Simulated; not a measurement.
# ZrO₂: filled and empty states in two spectra

ZrO₂, orthorhombic, space group Pca2₁ (No. 29), with a = 5.260 Å, b = 5.068 Å and c = 5.077 Å. Calculated with the r²SCAN functional (a plane-wave cutoff of 500 eV and 4 × 6 × 6 k-points); the density of states was taken on 8 × 8 × 8 k-points. Each shell's density of states is weighted with its atomic cross section and broadened (Gaussian of 0.2 eV, Lorentzian of 0.2 eV growing by 0.05 eV per eV of depth). The inverse spectrum is the broadened density of empty states without matrix elements.

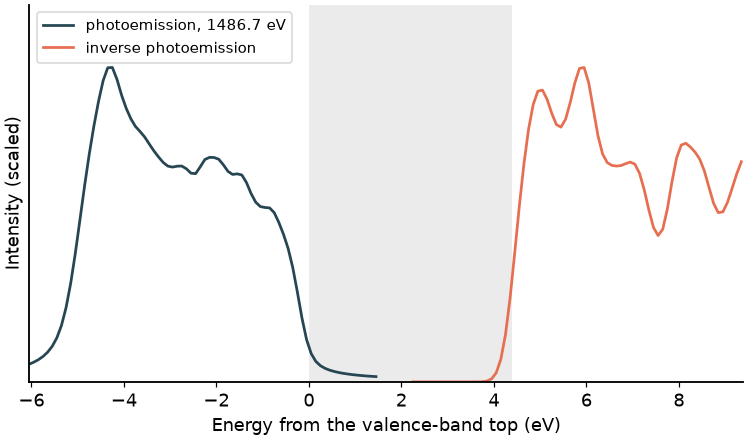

The levels leave a gap of 4.4 eV (shaded). Read at a tenth of each curve's maximum in the plot, the two spectra stand 4.2 eV apart: broadening carries the inverse edge 0.2 eV into the gap. By the density of states the highest filled states are nearly all O 2p (93 %); the lowest empty ones are mainly Zr 4d (86 %) with O 2p (10 %). Weighted with their cross sections, the filled states in the plot are a mix of Zr 4d (57 %) and O 2p (36 %).

r²SCAN as a rule gives too small a gap. This is not the usual form of ZrO₂, which has the space group P2₁/c.

Cost of the run (SCF, bands and DOS, r2SCAN, ZrO2, 12 atoms, k-mesh 4×6×6, cutoff 500 eV, dense mesh 8×8×8): 64 s of wall time on 4 threads of Intel Xeon Platinum 8488C (Sapphire Rapids), shared host.
